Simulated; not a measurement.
# Bands by layer and vacuum level of monolayer T-CdBr2, part 3 of 3

How far below the vacuum do the levels of monolayer T-CdBr2 lie, and where along the normal do they sit?

DFT, PBEsol, plane-wave PAW, default files, scalar-relativistic (the session's first sound run).

So far, gap on the k-mesh (eV): step 2 (relaxing the atoms) 3.31; step 3 (bands by layer) 3.31.

### 4. With spin–orbit coupling

This step: DFT, PBEsol, plane-wave PAW, default files, with spin-orbit coupling.

Spin–orbit coupling splits and shifts levels of heavy atoms, so the bands are solved again with spinors.

input.yaml

```yaml
crystal:
  lattice:
    - [4.01849903, 0.0, 0.0]
    - [-2.009249515, 3.480122245, 0.0]
    - [0.0, 0.0, 18.1276609276]
  atoms:
    - { symbol: Br, position: [0.0, 0.0, 0.5841349859] }
    - { symbol: Cd, position: [0.3333333333, 0.6666666667, 0.5] }
    - { symbol: Br, position: [0.6666666667, 0.3333333333, 0.4158650141] }
kpoints:
  mp_grid: { grid: [6, 6, 1] }
  band_path:
    path:
      - [0.3333333333333, 0.3333333333333, 0.0]
      - [0.0, 0.0, 0.0]
      - [0.5, 0.0, 0.0]
      - [0.3333333333333, 0.3333333333333, 0.0]
    npoints: 20
scf:
  occupations: { method: fermi_dirac, width: 0.02 }
  n_extra_bands: 16
hamiltonian:
  xc: pbesol
  pseudopotentials: { kind: paw_fr }
output:
  forces: true
  write_potential: true
  volumetric_format: []
  fatbands: true
magnetization:
  noncollinear: true
  spin_orbit: true
```

The run is started by

```sh
dft run input.yaml --threads 2 --pin off --max-ram 4096MiB --backend cpu --events-out ev --progress --plain --runs-dir out
```

Numbers of over 12 decimals in the logs are rounded to 6 here.

The log of the run:

```text
[...]
non-collinear run that drives no moment, with spin-orbit: no starting moment large enough to seed its density (crystal.atoms[].spin), no starting occupations that ask for one, no magnetisation constraint and no magnetic field, so the semilocal B_xc is pinned to zero
Crystal: 3 atoms, lattice volume = 253.513 Å³
Basis set: ecut = 420 eV, 4945 PW (Γ), exchange–correlation on 54×54×250 points (8 copies of the dense FFT grid, shifted against one another)
Bands: 50, of which v1, the nominal top of the filled ones, is band 34 counted from 1 (33 counted from 0)
Symmetry: 12 space group operations + 12 with time reversal
[...]
k-points: 7 of 36
Projection manifold: j_resolved (fully-relativistic pseudo-atomic orbitals)
[...]
SCF iter   1: F=—  HF=-13663.355769 eV  |F-HF|=—  |Δ(HF+E_count)|=         —  Δρ=1.53e-2  dr2=1.48e0  dr2_m=0.00e0 (ungated)  ethr=3.10e-3  |M|=0.00e0 ∫|m|=0.00e0 μB  |m|>n=0.0e0 m-floor=0.0e0 τ_xc=0.0e0  β_m=0.30  ⟨swp⟩=10.0  Hψ=1044  notcnv=0  defer=16
[...]
spin=Noncollinear: Resta preconditioning applied to the charge; magnetization (m_x, m_y, m_z) channels mix plain (no charge-response kernel on spin).
SCF iter   2: F=—  HF=-13662.997186 eV  |F-HF|=—  |Δ(HF+E_count)|=   3.59e-1  Δρ=8.48e-3  dr2=2.83e-1  dr2_m=0.00e0 (ungated)  ethr=3.10e-3  |M|=0.00e0 ∫|m|=0.00e0 μB  |m|>n=0.0e0 m-floor=0.0e0 τ_xc=0.0e0  β_m=0.40  ⟨swp⟩=3.7  Hψ=294  notcnv=0  defer=68
[...]
SCF iter   7: F=-13662.905497 eV  HF=-13662.905497 eV  |F-HF|=7.81e-9  |Δ(HF+E_count)|=   6.35e-8  Δρ=2.93e-6  dr2=2.67e-8  dr2_m=0.00e0 (ungated)  ethr=2.94e-10  |M|=0.00e0 ∫|m|=0.00e0 μB  |m|>n=0.0e0 m-floor=0.0e0 τ_xc=0.0e0  ⟨swp⟩=21.7  Hψ=1648  notcnv=0
SCF 1 converged in 7 iterations: F = -13662.905497 eV  dr2 = 2.67e-8
[...]
SCF converged after 7 iterations
Magnetization: |M| = 0.0000 μB,  M = (+0.0000, +0.0000, +0.0000) μB
Absolute magnetization: 0.0000 μB (∫|m|)
  site 0: m = (+0.0000, +0.0000, +0.0000) μB, |m| = 0.0000 μB  (R = 1.15 Å)
  site 1: m = (+0.0000, +0.0000, +0.0000) μB, |m| = 0.0000 μB  (R = 1.15 Å)
  site 2: m = (+0.0000, +0.0000, +0.0000) μB, |m| = 0.0000 μB  (R = 1.15 Å)
Free energy (F): -13662.905497 eV
[...]
Internal energy: -13662.905497 eV  (E = F + TS)
E sigma→0 (E₀):  -13662.905497 eV
Fermi energy:    -1.672577 eV
[...]
--- Forces (eV/Å), atoms counted from 1 ---
  atom   1  Br     0.00000000     0.00000000     0.02033696
  atom   2  Cd     0.00000000     0.00000000     0.00000000
  atom   3  Br     0.00000000    -0.00000000    -0.02033696
  max |Σ_I F_I| component: 3.37e-29 eV/Å
--- Band table (eV; the first three rows and the last of 7) ---
  k-point 0: bands = [... 30 lower, -3.5691, -3.5691, -3.2524, -3.2524, -0.0931, -0.0931, 1.8155, 1.8155, ... 12 higher]
  k-point 1: bands = [... 30 lower, -3.8686, -3.8686, -3.3823, -3.3823, 0.5836, 0.5836, 2.6158, 2.6158, ... 12 higher]
  k-point 2: bands = [... 30 lower, -3.7755, -3.7755, -3.3987, -3.3987, 0.7312, 0.7312, 2.7247, 2.7247, ... 12 higher]
  k-point 6: bands = [... 30 lower, -3.7937, -3.7937, -3.6929, -3.6929, 1.1227, 1.1227, 4.1747, 4.1747, ... 12 higher]
```

Run time: 2.4 min. Hardware: 2 threads of Arm Neoverse V1, shared host; peak memory 1.1 GiB; 4.7 min of CPU time.

Numbers from this step:

```
free energy                                                         : -13662.9055 eV
Fermi energy                                                        : -1.673 eV
gap on the k-mesh                                                   : 3.159 eV
gap on the path                                                     : 3.159 eV
least direct gap on the path                                        : 3.159 eV
valence top on path                                                 : 0 eV
ionisation potential, upper face                                    : 7.102 eV
upper vacuum level less the lowest empty level (Kohn–Sham affinity) : 3.943 eV
ionisation potential, lower face                                    : 7.102 eV
```

Electronic bands along the path, in eV, zero at the valence-band maximum; v1 is the highest filled band, c1 the lowest empty one:

| point | v4 | v3 | v2 | v1 |
| --- | --- | --- | --- | --- |
| K | -0.54 | -0.54 | -0.44 | -0.44 |
| Γ | -0.32 | -0.32 | 0.00 | 0.00 |
| M | -0.48 | -0.48 | -0.14 | -0.14 |
| K | -0.54 | -0.54 | -0.44 | -0.44 |

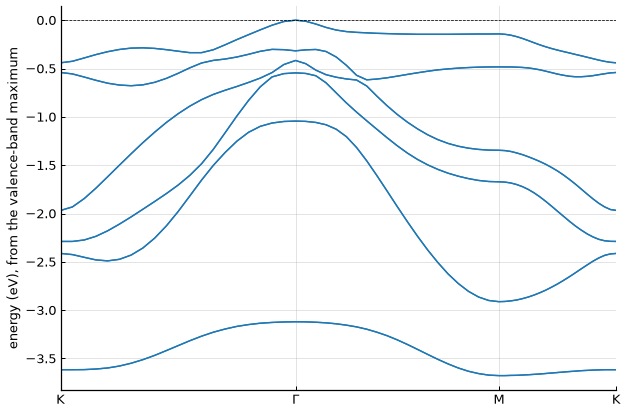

Electronic bands along the path.

The two runs compared:

| quantity | this run | base run | difference |
| --- | --- | --- | --- |
| ionisation potential, upper face (eV) | 7.1022 | 7.2627 | -0.160 |
| upper vacuum level less the lowest empty level (Kohn–Sham affinity) (eV) | 3.9429 | 3.9512 | -0.00830 |
| gap on the k-mesh (eV) | 3.1593 | 3.3115 | -0.152 |

One result that differs is the gap on the k-mesh, 3.16 eV against 3.31 eV.

### 5. Spin texture

Spinor states on a small grid round the zone centre. With an inversion centre and no moments every level is a pair of opposite spins, so no net spin is expected.

input.yaml, the sections that differ from step 4:

```yaml
kpoints:
  mp_grid: { grid: [6, 6, 1] }
  band_path:
    path:
      - [-0.0959346, -0.0351145, 0.0]
      - [-0.0719509, -0.0471063, 0.0]
      - [-0.0479673, -0.0590981, 0.0]
      - [-0.0239836, -0.07109, 0.0]
      - [0.0, -0.0830818, 0.0]
      - [0.0239836, -0.0950736, 0.0]
      # [... 73 more points ...]
      - [0.0719509, 0.0471063, 0.0]
      - [0.0959346, 0.0351145, 0.0]
    npoints: 1
# crystal, scf, hamiltonian, output, magnetization: as in step 4
```

The log of the run:

```text
[...]
Crystal: 3 atoms, lattice volume = 253.513 Å³
Basis set: ecut = 420 eV, 4945 PW (Γ), exchange–correlation on 54×54×250 points (8 copies of the dense FFT grid, shifted against one another)
Bands: 50, of which v1, the nominal top of the filled ones, is band 34 counted from 1 (33 counted from 0)
Symmetry: 12 space group operations + 12 with time reversal
[...]
k-points: 7 of 36
Projection manifold: j_resolved (fully-relativistic pseudo-atomic orbitals)
[...]
SCF iter   1: F=—  HF=-13663.355769 eV  |F-HF|=—  |Δ(HF+E_count)|=         —  Δρ=1.53e-2  dr2=1.48e0  dr2_m=0.00e0 (ungated)  ethr=3.10e-3  |M|=0.00e0 ∫|m|=0.00e0 μB  |m|>n=0.0e0 m-floor=0.0e0 τ_xc=0.0e0  β_m=0.30  ⟨swp⟩=10.0  Hψ=1044  notcnv=0  defer=16
[...]
SCF iter   7: F=-13662.905497 eV  HF=-13662.905497 eV  |F-HF|=7.81e-9  |Δ(HF+E_count)|=   6.35e-8  Δρ=2.93e-6  dr2=2.67e-8  dr2_m=0.00e0 (ungated)  ethr=2.94e-10  |M|=0.00e0 ∫|m|=0.00e0 μB  |m|>n=0.0e0 m-floor=0.0e0 τ_xc=0.0e0  ⟨swp⟩=21.7  Hψ=1648  notcnv=0
SCF 1 converged in 7 iterations: F = -13662.905497 eV  dr2 = 2.67e-8
[...]
SCF converged after 7 iterations
Magnetization: |M| = 0.0000 μB,  M = (+0.0000, +0.0000, +0.0000) μB
Absolute magnetization: 0.0000 μB (∫|m|)
  site 0: m = (+0.0000, +0.0000, +0.0000) μB, |m| = 0.0000 μB  (R = 1.15 Å)
  site 1: m = (+0.0000, +0.0000, +0.0000) μB, |m| = 0.0000 μB  (R = 1.15 Å)
  site 2: m = (+0.0000, +0.0000, +0.0000) μB, |m| = 0.0000 μB  (R = 1.15 Å)
Free energy (F): -13662.905497 eV
[...]
Internal energy: -13662.905497 eV  (E = F + TS)
E sigma→0 (E₀):  -13662.905497 eV
Fermi energy:    -1.672577 eV
[...]
--- Forces (eV/Å), atoms counted from 1 ---
  atom   1  Br     0.00000000     0.00000000     0.02033696
  atom   2  Cd     0.00000000     0.00000000     0.00000000
  atom   3  Br     0.00000000    -0.00000000    -0.02033696
  max |Σ_I F_I| component: 3.37e-29 eV/Å
--- Band table (eV; the first three rows and the last of 7) ---
  k-point 0: bands = [... 30 lower, -3.5691, -3.5691, -3.2524, -3.2524, -0.0931, -0.0931, 1.8155, 1.8155, ... 12 higher]
  k-point 1: bands = [... 30 lower, -3.8686, -3.8686, -3.3823, -3.3823, 0.5836, 0.5836, 2.6158, 2.6158, ... 12 higher]
  k-point 2: bands = [... 30 lower, -3.7755, -3.7755, -3.3987, -3.3987, 0.7312, 0.7312, 2.7247, 2.7247, ... 12 higher]
  k-point 6: bands = [... 30 lower, -3.7937, -3.7937, -3.6929, -3.6929, 1.1227, 1.1227, 4.1747, 4.1747, ... 12 higher]
```

Elapsed: 3 min, on 2 threads; peak memory 1.2 GiB.

The spin that the program lists for each member of a degenerate pair is arbitrary, and the pair's sum vanishes, so no texture is drawn.

### 6. Other settings

This step: DFT, PBEsol, plane-wave PAW, default files, scalar-relativistic; changed: scf.convergence.dr2_threshold = 1e-05.

Other settings are tried.

input.yaml

```yaml
crystal:
  lattice:
    - [4.01849903, 0.0, 0.0]
    - [-2.009249515, 3.480122245, 0.0]
    - [0.0, 0.0, 18.1276609276]
  atoms:
    - { symbol: Br, position: [0.0, 0.0, 0.5841349859] }
    - { symbol: Cd, position: [0.3333333333, 0.6666666667, 0.5] }
    - { symbol: Br, position: [0.6666666667, 0.3333333333, 0.4158650141] }
kpoints:
  mp_grid: { grid: [6, 6, 1] }
scf:
  occupations: { method: fermi_dirac, width: 0.02 }
  n_extra_bands: 8
  convergence: { dr2_threshold: 1.0e-05 }
hamiltonian:
  xc: pbesol
  pseudopotentials: { kind: paw }
output:
  forces: true
  write_potential: true
  volumetric_format: []
  dos:
    projected: true
    de: 0.05
    e_range: [-30, 12]
    method: { smearing: { sigma: 0.12, scheme: gaussian } }
```

The log of the run:

```text
Warning: scf.convergence.dr2_threshold = 1e-5 eV is looser than this run's default, which is 1e-7 eV or tighter. The error in the forces grows as the threshold's square root, so leave the key out unless less accurate forces are enough
[...]
Crystal: 3 atoms, lattice volume = 253.513 Å³
Basis set: ecut = 420 eV, 4945 PW (Γ), exchange–correlation on 54×54×250 points (8 copies of the dense FFT grid, shifted against one another)
Bands: 25, of which v1, the nominal top of the filled ones, is band 17 counted from 1 (16 counted from 0)
Symmetry: 12 space group operations
[...]
k-points: 7 of 36
[...]
SCF iter   1: F=—  HF=-13659.563595 eV  |F-HF|=—  |Δ(HF+E_count)|=         —  Δρ=2.17e-3  dr2=1.38e-2  ethr=1.77e-3  ⟨swp⟩=10.7  Hψ=1133  notcnv=0
[...]
SCF iter   6: F=-13659.560045 eV  HF=-13659.560045 eV  |F-HF|=6.08e-8  |Δ(HF+E_count)|=   4.63e-7  Δρ=4.55e-6  dr2=4.22e-8  ethr=1.57e-9  ⟨swp⟩=15.9  Hψ=1513  notcnv=0
SCF 1 converged in 6 iterations: F = -13659.560045 eV  dr2 = 4.22e-8
[...]
SCF converged after 6 iterations
Free energy (F): -13659.560045 eV
[...]
Internal energy: -13659.560045 eV  (E = F + TS)
E sigma→0 (E₀):  -13659.560045 eV
Fermi energy:    -1.738140 eV
[...]
--- Forces (eV/Å), atoms counted from 1 ---
  atom   1  Br     0.00000000     0.00000000     0.01996156
  atom   2  Cd     0.00000000     0.00000000     0.00000000
  atom   3  Br    -0.00000000    -0.00000000    -0.01996156
  max |Σ_I F_I| component: 0.00e0 eV/Å
--- Band table (eV; the first three rows and the last of 7) ---
  k-point 0: bands = [... 13 lower, -3.8538, -3.8538, -3.4118, -3.4118, -0.1003, 1.8236, 3.5899, 3.6499, ... 4 higher]
  k-point 1: bands = [... 13 lower, -4.1236, -4.0042, -3.9188, -3.4220, 0.5770, 2.6278, 3.5276, 3.9082, ... 4 higher]
  k-point 2: bands = [... 13 lower, -4.6282, -4.5949, -3.7167, -3.4697, 0.7257, 2.7311, 4.4705, 4.6600, ... 4 higher]
  k-point 6: bands = [... 13 lower, -5.5900, -5.2197, -3.7560, -3.7560, 1.1193, 4.2310, 4.2310, 5.5906, ... 4 higher]
```

Elapsed: 2.5 s, on 2 threads; peak memory 0.43 GiB.

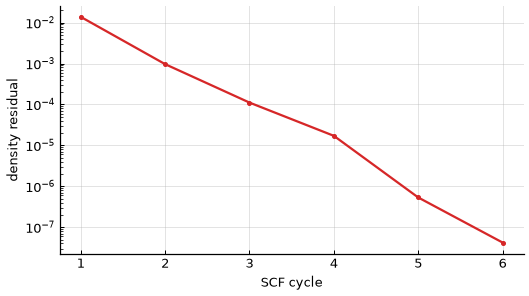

Residual by cycle in this run.

The setting was moved on purpose (scf.convergence.dr2_threshold = 1e-05), yet the run converged, and its energy lies within 1 meV an atom of the base run's, at the same geometry.

The two runs compared:

| quantity | this run | sound run | difference |
| --- | --- | --- | --- |
| free energy (eV) | -13659.56 | -13659.56 | -3.8e-10 |
| energy at zero smearing (eV) | -13659.56 | -13659.56 | -3.8e-10 |
| Fermi energy (eV) | -1.7381 | -1.7381 | 1.5e-6 |
| gap on the k-mesh (eV) | 3.3115 | 3.3115 | 1.2e-6 |

### 7. Outcome

```json
{"ionisation potential": "7.26 eV", "electron affinity (Kohn–Sham)": "3.95 eV"}
```

**Reading.** The valence top of monolayer T-CdBr2 lies 7.26 eV below the vacuum and the lowest empty level 3.95 eV without spin–orbit coupling (7.10 and 3.94 eV with it). The gap on the path is nearly direct (the least direct gap, at Γ, is within 0.03 eV). At 1486.7 eV the valence spectrum has its highest listed peak within 13 eV at 6.6 eV (Cd 4d). The shell named is the one with most of the intensity, cross sections included, not always the one with most states there. In the main run, from 1486.7 eV towards hard X-rays the Br 4s share grows by 26 points, as its cross section falls more slowly with photon energy than those of the shells it gains on. With spin-orbit coupling on, the ionisation potential moves from 7.26 to 7.10 eV. The structure comes from a computed Materials Project entry, not from a measurement. The in-plane lattice is the parent's, not this functional's own, and band edges are sensitive to such strain. Semilocal functionals put filled localised shells such as Cd 4d too near the top of the filled states. The affinity uses the Kohn–Sham gap, which is too small, so the true affinity is lower and the true ionisation potential usually higher.

[Logs are printed without paths, hosts, clocks, repeated set-up lines and the standing remarks that a program may print on its own settings, such as how far it seeks lower states.]

[Hosts, paths, dates, database ids (printed as entryN), source tags and the programs' standing remarks are cut or masked in the printed files.]

[Maps of the electrostatic potential energy from the program leave out the sawtooth potential of an applied field or a dipole correction, so their vacuum need not be flat; work functions include it.]
